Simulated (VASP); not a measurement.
# Gap of InSe, level by level, part 3 of 3

Wanted: bands and gap of InSe from one functional after another. LASPH is on for some levels and off for others; the table marks which. The start is a cell from a database of measured crystal structures.

VASP 6.6.1, plane waves and PAW; the level of theory is named at each step.

So far, least gap on mesh and path (eV): step 2 (bands, level LDA) 0.180; step 3 (bands, level PBEsol) 0.276; step 4 (bands, level r2SCAN) 0.805; step 5 (bands, level TB-mBJ) 1.30.

## Step 6: Bands with SCAN

This step: SCAN; plane waves and PAW (In_d, Se) (VASP 6.6.1).

SCAN adds the kinetic-energy density; it is numerically more delicate than r2SCAN.

File INCAR:

```
SYSTEM = InSe
PREC = Accurate
ENCUT = 400
EDIFF = 1E-06
NELM = 100
ISMEAR = 0
SIGMA = 0.02
LREAL = .FALSE.
ALGO = Normal
METAGGA = SCAN
LASPH = .TRUE.
NBANDS = 33
LORBIT = 11
LWAVE = .FALSE.
LCHARG = .FALSE.
KPAR = 8
```

File POSCAR:

```
InSe
1.0
    2.0000000000      1.1547005384      8.3166666667
   -2.0000000000      1.1547005384      8.3166666667
    0.0000000000     -2.3094010768      8.3166666667
In Se
2 2
Direct
    0.0000000000      0.0000000000      0.0000000000
    0.1122000000      0.1122000000      0.1122000000
    0.6155000000      0.6155000000      0.6155000000
    0.8300000000      0.8300000000      0.8300000000
```

File KPOINTS:

```
Automatic mesh
0
Gamma
4 4 4
0 0 0
```

File KPOINTS_OPT:

```
Line mode
16
Line-mode
Reciprocal
  0.00000000   0.00000000   0.00000000 GAMMA
  0.50000000   0.00000000   0.00000000 L

  0.50000000   0.00000000   0.00000000 L
  0.50000000   0.17951802  -0.17951802 B1

  0.82048198   0.50000000   0.17951802 B
  0.50000000   0.50000000   0.50000000 Z

  0.50000000   0.50000000   0.50000000 Z
  0.00000000   0.00000000   0.00000000 GAMMA

  0.00000000   0.00000000   0.00000000 GAMMA
  0.33975901   0.00000000  -0.33975901 X

  0.66024099   0.33975901   0.00000000 Q
  0.50000000   0.50000000   0.00000000 F

  0.50000000   0.50000000   0.00000000 F
  0.66024099   0.66024099   0.17951802 P1

  0.66024099   0.66024099   0.17951802 P1
  0.50000000   0.50000000   0.50000000 Z

  0.50000000   0.00000000   0.00000000 L
  0.82048198   0.33975901   0.33975901 P
```

PAW data sets: In_d and Se (PBE family, release 64).

On the command line:

```sh
$ mpirun -np 8 vasp_std
```

What it wrote:

```text
[... set-up lines as in an earlier step ...]
 entering main loop
       N       E                     dE             d eps       ncg     rms          rms(c)
DAV:   1     0.232102979158E+03    0.23210E+03   -0.14531E+04   866   0.108E+03
DAV:   2    -0.765180070242E+02   -0.30862E+03   -0.29264E+03   891   0.319E+02
DAV:   3    -0.114533131129E+03   -0.38015E+02   -0.37370E+02  1052   0.122E+02
DAV:   4    -0.116186290963E+03   -0.16532E+01   -0.16497E+01  1028   0.269E+01
[...]
DAV:  17    -0.109212006477E+03   -0.50243E-05   -0.11232E-07   487   0.219E-03    0.215E-03
DAV:  18    -0.109212004361E+03    0.21165E-05   -0.48225E-08   495   0.295E-03    0.735E-04
DAV:  19    -0.109212004512E+03   -0.15188E-06   -0.11396E-08   479   0.775E-04
   1 F= -.10921200E+03 E0= -.10921200E+03  d E =-.738091E-33
 Start KPOINTS_OPT (optional k-point list driver)
k-point batch [1-13\144]
       N       E                     dE             ncg
DAV:   1     0.144090863343E+04   -0.37925E+04      858
DAV:   2    -0.260010328010E+04   -0.40410E+04      858
DAV:   3    -0.312002039422E+04   -0.51992E+03     1040
DAV:   4    -0.314289787669E+04   -0.22877E+02     1012
DAV:   5    -0.314402988324E+04   -0.11320E+01     1452
DAV:   6    -0.314404028099E+04   -0.10398E-01     1020
DAV:   7    -0.314404093188E+04   -0.65089E-03     1476
DAV:   8    -0.314404094064E+04   -0.87641E-05      980
DAV:   9    -0.314404094099E+04   -0.34551E-06      684
[...]
k-point batch [144-144\144]
       N       E                     dE             ncg
DAV:   1     0.120480744270E+05   -0.92175E+03       66
DAV:   2     0.117503669049E+05   -0.29771E+03       66
DAV:   3     0.117154482618E+05   -0.34919E+02       75
DAV:   4     0.117139530453E+05   -0.14952E+01       84
DAV:   5     0.117138762037E+05   -0.76842E-01      100
DAV:   6     0.117138742473E+05   -0.19563E-02      100
DAV:   7     0.117138742114E+05   -0.35972E-04      100
DAV:   8     0.117138742112E+05   -0.15486E-06       76
```

Run time: 14 min. Hardware: 8 MPI ranks of AMD EPYC 7R43, shared host; peak memory 3.3 GiB.

Parts of OUTCAR (step 6):

```text
  Total        0.9351584      0.9351584     -0.0272576      0.0000000      0.0000000      0.0000000
  in kB       13.0015710     13.0015710     -0.3789646      0.0000000      0.0000000      0.0000000
  external PRESSURE =       8.5413925 kB  Pullay stress =       0.0000000 kB

 POSITION                                       TOTAL-FORCE (eV/Angst)
 -----------------------------------------------------------------------------------
      0.00000      0.00000      0.00000         0.000000      0.000000      0.203076
      0.00000      0.00000      2.79939         0.000000      0.000000     -0.194592
      0.00000      0.00000     15.35673         0.000000     -0.000000      0.067109
      0.00000      0.00000     20.70850         0.000000     -0.000000     -0.075593
 -----------------------------------------------------------------------------------
    total drift:                               -0.000000     -0.000000     -0.010222

  FREE ENERGIE OF THE ION-ELECTRON SYSTEM (eV)
  ---------------------------------------------------
  free  energy   TOTEN  =      -109.2120045124 eV

  energy  without entropy=     -109.2120045124  energy(sigma->0) =     -109.21200451

[... 2 parts as in an earlier step ...]

[... 1 further part left out ...]
[key lines of the parts left out:]
E-fermi :   4.2225
```

The electronic bands at the labelled points (eV, zero at the valence-band top; v1 is the highest filled band, c1 the lowest empty one):

```tsv
point	v4	v3	v2	v1	c1	c2	c3	c4
Γ	-1.46	-1.46	-1.33	-1.33	2.01	2.47	4.57	4.57
L	-2.56	-2.53	-2.38	-1.77	1.34	2.18	3.91	4.32
B1	-3.85	-2.69	-2.40	-1.88	1.82	2.59	3.57	4.69
jump to B	-3.85	-2.69	-2.40	-1.88	1.82	2.59	3.57	4.69
Z	-1.54	-1.25	-1.25	0.00	0.67	2.53	4.47	4.47
Γ	-1.46	-1.46	-1.33	-1.33	2.01	2.47	4.57	4.57
X	-3.87	-2.73	-2.38	-1.84	1.88	2.49	3.60	4.65
jump to Q	-3.87	-2.73	-2.38	-1.84	1.88	2.49	3.60	4.65
F	-2.84	-2.70	-2.18	-1.60	1.29	2.19	3.56	3.86
P1	-2.75	-2.67	-2.21	-1.75	1.55	1.99	3.63	4.05
Z	-1.54	-1.25	-1.25	0.00	0.67	2.53	4.47	4.47
jump to L	-2.56	-2.53	-2.38	-1.77	1.34	2.18	3.91	4.32
P	-2.75	-2.67	-2.21	-1.75	1.55	1.99	3.63	4.05
```

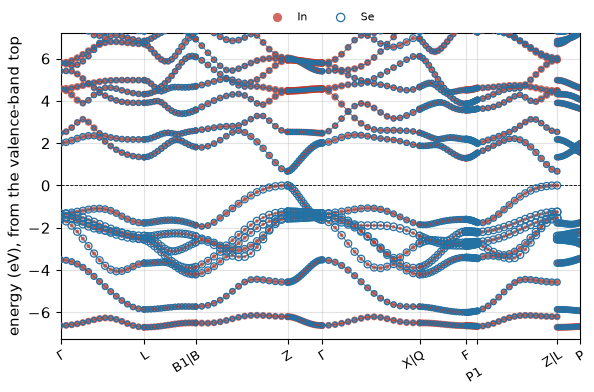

Electronic bands along the path; dots are coloured as in the legend, and their area grows with the weight.

The gap is 0.67 eV, direct at Z. Against LDA that is +0.49 eV; this run took 4.7 times the core time.

## Step 7: Starting orbitals for the hybrid

This step: PBEsol; plane waves and PAW (In_d, Se) (VASP 6.6.1).

A hybrid converges badly from random orbitals, so a cheap semilocal run writes a WAVECAR on the same mesh first.

File INCAR:

```
SYSTEM = InSe
PREC = Accurate
ENCUT = 400
EDIFF = 1E-05
NELM = 100
ISMEAR = 0
SIGMA = 0.02
LREAL = .FALSE.
ALGO = Normal
GGA = PS
NBANDS = 25
LORBIT = 11
LWAVE = .TRUE.
LCHARG = .FALSE.
KPAR = 8
```

POSCAR is that of step 6.

KPOINTS is that of step 6.

On the command line:

```sh
$ mpirun -np 8 vasp_std
```

What it wrote:

```text
[... set-up lines as in an earlier step ...]
 entering main loop
       N       E                     dE             d eps       ncg     rms          rms(c)
DAV:   1     0.303837271600E+03    0.30384E+03   -0.15011E+04   650   0.139E+03
DAV:   2     0.175161747149E+02   -0.28632E+03   -0.27986E+03   667   0.357E+02
DAV:   3    -0.147092497576E+02   -0.32225E+02   -0.31752E+02   869   0.137E+02
DAV:   4    -0.159377719593E+02   -0.12285E+01   -0.12256E+01   731   0.294E+01
DAV:   5    -0.159959216097E+02   -0.58150E-01   -0.58144E-01  1099   0.574E+00    0.652E+00
DAV:   6    -0.155468483381E+02    0.44907E+00   -0.95622E-01   872   0.170E+01    0.397E+00
DAV:   7    -0.155152667591E+02    0.31582E-01   -0.35468E-01   889   0.473E+00    0.113E+00
DAV:   8    -0.155116774480E+02    0.35893E-02   -0.31430E-02   946   0.203E+00    0.559E-01
DAV:   9    -0.155118112827E+02   -0.13383E-03   -0.49016E-03   809   0.502E-01    0.140E-01
DAV:  10    -0.155118326119E+02   -0.21329E-04   -0.31098E-04   932   0.138E-01    0.699E-02
DAV:  11    -0.155118946138E+02   -0.62002E-04   -0.11900E-04   726   0.103E-01    0.180E-02
DAV:  12    -0.155118909732E+02    0.36406E-05   -0.10574E-05   446   0.433E-02
   1 F= -.15511891E+02 E0= -.15511891E+02  d E =-.167509E-14
 writing wavefunctions
```

Wall time 30 s (8 MPI ranks); peak memory 3 GiB.

From OUTCAR (step 7):

```text
   k-points           NKPTS =     13   k-points in BZ     NKDIM =     13   number of bands    NBANDS=     25

   NELECT =      38.0000    total number of electrons

 E-fermi :   4.2692

 k-point     1 :       0.0000    0.0000    0.0000
  band No.  band energies     occupation
    ...
     15       2.5112      2.00000
     16       2.8052      2.00000
     17       2.8052      2.00000
     18       2.9377      2.00000
     19       2.9377      2.00000
     20       5.8445      0.00000
     21       6.1291      0.00000
     22       8.4495      0.00000
     23       8.4495      0.00000
     24       9.1861      0.00000
    ...

  Total        0.6443396      0.6443396     -0.1388108      0.0000000     -0.0000000      0.0000000
  in kB        8.9582974      8.9582974     -1.9298965      0.0000000     -0.0000000      0.0000000
  external PRESSURE =       5.3288994 kB  Pullay stress =       0.0000000 kB

 POSITION                                       TOTAL-FORCE (eV/Angst)
 -----------------------------------------------------------------------------------
      0.00000      0.00000      0.00000         0.000000      0.000000      0.162305
      0.00000      0.00000      2.79939         0.000000      0.000000     -0.160342
      0.00000      0.00000     15.35673         0.000000     -0.000000     -0.036319
      0.00000      0.00000     20.70850         0.000000     -0.000000      0.034356
 -----------------------------------------------------------------------------------
    total drift:                               -0.000000     -0.000000     -0.000403

  FREE ENERGIE OF THE ION-ELECTRON SYSTEM (eV)
  ---------------------------------------------------
  free  energy   TOTEN  =       -15.5118909732 eV

  energy  without entropy=      -15.5118909732  energy(sigma->0) =      -15.51189097

[... 8 parts as in an earlier step ...]

[... 8 further parts left out ...]
```

The gap is read on the k-mesh alone, so it is an upper bound where the band edges lie off the mesh.

Numbers from this step:

- SCF cycles: 12
- bands: 25
- free energy (TOTEN): -15.51 eV
- Fermi energy: 4.269 eV
- pressure: 0.5329 GPa
- gap on the k-mesh: 0.2754 eV
- least direct gap on the k-mesh: 0.2754 eV

Force by atom:

```tsv
atom	x (eV/Å)	y (eV/Å)	z (eV/Å)	size
In1	0.000	0.000	0.162	0.162
In2	0.000	0.000	-0.160	0.160
Se3	0.000	0.000	-0.036	0.036
Se4	0.000	0.000	0.034	0.034
```

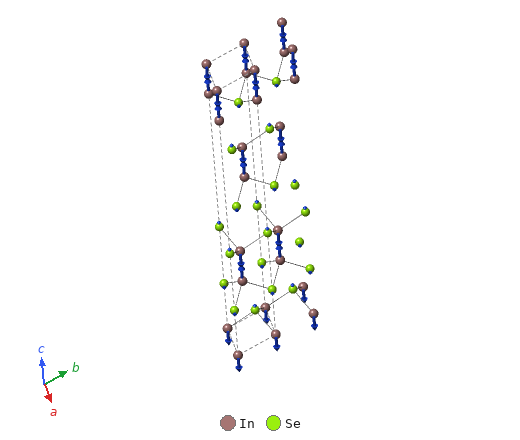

Force as arrows, the longest 0.162 eV/Å. Bonds to atoms that aren't drawn are left out. 1×2×1 conventional cells are drawn. Some periodic images of atoms are drawn too.

## Step 8: Bands with HSE06

This step: HSE06; plane waves and PAW (In_d, Se) (VASP 6.6.1).

HSE06 mixes in a quarter of exact exchange at short range, at far higher cost; in semiconductors this cures much of the gap error, while metals seldom gain.

File INCAR:

```
SYSTEM = InSe
PREC = Accurate
ENCUT = 400
EDIFF = 1E-06
NELM = 100
ISMEAR = 0
SIGMA = 0.02
LREAL = .FALSE.
ALGO = Normal
LHFCALC = .TRUE.
AEXX = 0.25
GGA = PE
HFSCREEN = 0.2
LASPH = .TRUE.
NBANDS = 25
PRECFOCK = Fast
LORBIT = 11
LWAVE = .FALSE.
LCHARG = .FALSE.
KPAR = 8
```

POSCAR is that of step 7.

KPOINTS is that of step 7.

KPOINTS_OPT: that of step 6 with these lines changed.

```diff
@@ -1,3 +1,3 @@
 Line mode
-16
+6
 Line-mode
```

The run starts from files that an earlier step left in the folder.

On the command line:

```sh
$ mpirun -np 8 vasp_std
```

What it wrote:

```text
[banner, memory and clock lines left out]
running    8 mpi-ranks, on    1 nodes
[...]
[... a notice as in an earlier step ...]

 LDA part: xc-table for (Slater+PW92), standard interpolation
 found WAVECAR, reading the header
 POSCAR, INCAR and KPOINTS ok, starting setup
[...]
reading WAVECAR
 the WAVECAR file was read successfully
 initial charge from wavefunction
 entering main loop
       N       E                     dE             d eps       ncg     rms          rms(c)
DAV:   1    -0.171516005821E+02   -0.17152E+02   -0.14016E+00   879   0.148E+01    0.443E+00
DAV:   2    -0.171655887995E+02   -0.13988E-01   -0.15891E-01   672   0.279E+00    0.445E+00
DAV:   3    -0.171602795104E+02    0.53093E-02   -0.22181E-02   904   0.131E+00    0.388E+00
DAV:   4    -0.171599521081E+02    0.32740E-03   -0.44504E-03   727   0.523E-01    0.243E+00
DAV:   5    -0.171598177962E+02    0.13431E-03   -0.44228E-04   903   0.247E-01    0.146E+00
DAV:   6    -0.171597231952E+02    0.94601E-04   -0.12559E-04   990   0.114E-01    0.895E-01
DAV:   7    -0.171597040878E+02    0.19107E-04   -0.54076E-05   832   0.426E-02    0.546E-01
DAV:   8    -0.171597001615E+02    0.39263E-05   -0.65881E-06   668   0.152E-02    0.332E-01
DAV:   9    -0.171596995227E+02    0.63873E-06   -0.20571E-06   525   0.107E-02
   1 F= -.17159700E+02 E0= -.17159700E+02  d E =-.356319E-16
 Start KPOINTS_OPT (optional k-point list driver)
k-point batch [1-13\54]
       N       E                     dE             ncg
DAV:   1     0.125893247915E+04   -0.94545E+04      650
DAV:   2    -0.317784320251E+04   -0.44368E+04      698
DAV:   3    -0.369523725473E+04   -0.51739E+03      822
DAV:   4    -0.372198465912E+04   -0.26747E+02      787
DAV:   5    -0.372296901323E+04   -0.98435E+00     1035
DAV:   6    -0.372298788153E+04   -0.18868E-01      811
DAV:   7    -0.372298839584E+04   -0.51431E-03      995
DAV:   8    -0.372298840605E+04   -0.10207E-04      801
DAV:   9    -0.372298840631E+04   -0.26038E-06      585
[...]
k-point batch [40-52\54]
       N       E                     dE             ncg
```

Run time: 81 min. Hardware: 8 MPI ranks.

The run was cut off at its time limit.

More ranks or a longer limit would be the way on.

## Step 9: Dielectric constant for the exchange share

This step: PBEsol; plane waves and PAW (In_d, Se) (VASP 6.6.1).

A dielectric-dependent hybrid needs the dielectric constant, which this PBEsol response run is meant to supply.

File INCAR:

```
SYSTEM = InSe
PREC = Accurate
ENCUT = 400
EDIFF = 1E-08
NELM = 100
ISMEAR = 0
SIGMA = 0.01
LREAL = .FALSE.
ALGO = Normal
GGA = PS
NBANDS = 25
LORBIT = 11
LWAVE = .FALSE.
LCHARG = .FALSE.
KPAR = 8
LEPSILON = .TRUE.
```

POSCAR is that of step 8.

File KPOINTS:

```
Automatic mesh
0
Gamma
12 12 12
0 0 0
```

On the command line:

```sh
$ mpirun -np 8 vasp_std
```

What it wrote:

```text
[... set-up lines as in an earlier step ...]
 entering main loop
       N       E                     dE             d eps       ncg     rms          rms(c)
DAV:   1     0.303912933535E+03    0.30391E+03   -0.15145E+04  9459   0.140E+03
DAV:   2     0.167216092012E+02   -0.28719E+03   -0.28104E+03  9838   0.360E+02
DAV:   3    -0.148361001457E+02   -0.31558E+02   -0.30949E+02 12276   0.137E+02
DAV:   4    -0.159983116910E+02   -0.11622E+01   -0.11604E+01 10870   0.290E+01
[...]
DAV:  14    -0.155898789944E+02   -0.36030E-06   -0.10428E-06 10562   0.126E-02    0.149E-03
DAV:  15    -0.155898790230E+02   -0.28606E-07   -0.81889E-08 11864   0.237E-03    0.488E-04
DAV:  16    -0.155898790146E+02    0.83469E-08   -0.23963E-08  8714   0.102E-03
   1 F= -.15589879E+02 E0= -.15589879E+02  d E =-.343550E-53
 Linear response reoptimize wavefunctions to high precision
DAV:   1    -0.155898790215E+02   -0.68790E-08   -0.17137E-09  7368   0.432E-04
DAV:   2    -0.155898790215E+02   -0.17280E-10   -0.57732E-10  5354   0.220E-04
 Linear response G [H, r] |phi>, progress :
  Direction:   1
       N       E                     dE             d eps       ncg     rms
RMM:   1    -0.108128106953E+03   -0.10813E+03    0.70497E+02 12874   0.168E+02
RMM:   2    -0.134463251969E+03   -0.26335E+02   -0.60011E+01 16504   0.451E+01
RMM:   3    -0.135643044494E+03   -0.11798E+01   -0.78760E+00 16947   0.180E+01
RMM:   4    -0.135713328734E+03   -0.70284E-01   -0.90068E-01 18056   0.522E+00
[...]
RMM:  10    -0.135722918391E+03   -0.19343E-04    0.45147E-04 19394   0.267E-02
RMM:  11    -0.135722938725E+03   -0.20334E-04    0.50250E-04 18384   0.151E-02
RMM:  12    -0.135722943197E+03   -0.44723E-05    0.29699E-04 17236   0.963E-03
```

Elapsed: 11 min, on 8 MPI ranks.

The run was cut off at its time limit.

More ranks or a longer limit would be the way on.

## Step 10: Bands with HSE03

This step: HSE03; plane waves and PAW (In_d, Se) (VASP 6.6.1).

HSE03, as typed here, screens exact exchange more strongly than HSE06 (HFSCREEN 0.3 against 0.2).

File INCAR:

```
SYSTEM = InSe
PREC = Accurate
ENCUT = 400
EDIFF = 1E-06
NELM = 100
ISMEAR = 0
SIGMA = 0.02
LREAL = .FALSE.
ALGO = Normal
LHFCALC = .TRUE.
AEXX = 0.25
GGA = PE
HFSCREEN = 0.3
LASPH = .TRUE.
NBANDS = 25
PRECFOCK = Fast
LORBIT = 11
LWAVE = .FALSE.
LCHARG = .FALSE.
KPAR = 8
```

POSCAR is that of step 9.

File KPOINTS:

```
Automatic mesh
0
Gamma
4 4 4
0 0 0
```

KPOINTS_OPT is that of step 8.

On the command line:

```sh
$ mpirun -np 8 vasp_std
```

What it wrote:

```text
[... set-up lines as in an earlier step ...]
 entering main loop
       N       E                     dE             d eps       ncg     rms          rms(c)
DAV:   1    -0.165375444955E+02   -0.16538E+02   -0.12987E+00   878   0.147E+01    0.402E+00
DAV:   2    -0.165451430478E+02   -0.75986E-02   -0.14365E-01   672   0.288E+00    0.398E+00
DAV:   3    -0.165400209515E+02    0.51221E-02   -0.19538E-02   912   0.130E+00    0.336E+00
DAV:   4    -0.165395334544E+02    0.48750E-03   -0.35496E-03   769   0.503E-01    0.204E+00
[...]
DAV:   8    -0.165391931285E+02    0.64556E-05   -0.50036E-06   644   0.142E-02    0.235E-01
DAV:   9    -0.165391917867E+02    0.13417E-05   -0.20591E-06   574   0.967E-03    0.136E-01
DAV:  10    -0.165391919360E+02   -0.14922E-06   -0.75666E-07   394   0.704E-03
   1 F= -.16539192E+02 E0= -.16539192E+02  d E =-.597542E-12
 Start KPOINTS_OPT (optional k-point list driver)
k-point batch [1-13\54]
       N       E                     dE             ncg
DAV:   1     0.128738519959E+04   -0.94261E+04      650
DAV:   2    -0.309290869591E+04   -0.43803E+04      698
DAV:   3    -0.360243379599E+04   -0.50953E+03      822
DAV:   4    -0.362910085401E+04   -0.26667E+02      787
DAV:   5    -0.363008039493E+04   -0.97954E+00     1036
DAV:   6    -0.363009946185E+04   -0.19067E-01      819
DAV:   7    -0.363009997313E+04   -0.51128E-03      995
DAV:   8    -0.363009998322E+04   -0.10089E-04      802
DAV:   9    -0.363009998347E+04   -0.25398E-06      585
[...]
k-point batch [27-39\54]
       N       E                     dE             ncg
DAV:   1     0.108926824118E+04   -0.11589E+05      650
DAV:   2    -0.314850160473E+04   -0.42378E+04      686
DAV:   3    -0.363278518264E+04   -0.48428E+03      777
DAV:   4    -0.365792399786E+04   -0.25139E+02      764
DAV:   5    -0.365889958222E+04   -0.97558E+00     1028
DAV:   6    -0.365891441727E+04   -0.14835E-01      836
DAV:   7    -0.365891483373E+04   -0.41646E-03     1003
```

Wall time 81 min (8 MPI ranks).

The run was cut off at its time limit.

More ranks or a longer limit would be the way on.

## Step 11: The ladder as a table

This step: ladder of functionals on one cell; plane waves and PAW (VASP 6.6.1).

This step runs nothing: it gathers the runs above.

A gap of 0 means none; cost is the wall time of each run, as given at its step, times its ranks, without the set-up around it; LASPH differs between rows, which moves results and costs too. Results by level, by row:

```tsv
level	gap (eV)	least direct gap (eV)	pressure (GPa)	cost (core minutes)	LASPH
LDA	0.18	0.18	-1.02	24	off
PBEsol	0.276	0.276	0.5	26	off
r2SCAN	0.805	0.805	1.43	97.1	on
TB-mBJ	1.297	1.297	-	81.1	on
SCAN	0.671	0.671	0.85	113	on
```

## Step 12: Outcome

| Quantity | Value |
| --- | --- |
| gap, LDA | 0.180 eV |
| gap, PBEsol | 0.276 eV |
| gap, r2SCAN | 0.805 eV |
| gap, TB-mBJ | 1.30 eV |
| gap, SCAN | 0.671 eV |

In words: For InSe the functional decides between a gap of 0.180 eV (LDA) and 1.30 eV (TB-mBJ), while across these levels the cost spans a factor of 4.7. All levels use one geometry and one mesh, kept coarse to afford the hybrids, so no gap here is fully converged. Costs come from a shared host. Not obtained: HSE06, because the run hit its time limit. Not obtained: the dielectric constant with PBEsol, because the run hit its time limit. Not obtained: HSE03, because the run hit its time limit. Spin-orbit coupling is left out, and with elements this heavy it would split and shift bands near the edges, and it can change the kind of a small gap. These are single-particle gaps of a static lattice, without excitons or temperature. LASPH is on for some levels and off for others, so differences between them are not the functional's alone.

[Lines on the potential files, build, host, timing and source positions are cut from VASP's logs without a mark.]

[Logs are printed without paths, hosts, clocks, repeated set-up lines and the standing remarks that a program may print on its own settings, such as how far it seeks lower states.]

[Hosts, paths, dates, database ids (printed as entryN), source tags and the programs' standing remarks are cut or masked in the printed files.]

[A measured line is paired with the nearest computed mode of its activity, which favours agreement.]

[In band tables of VASP the shares of atoms and orbitals are scaled to a sum of 1 inside the atoms' spheres.]
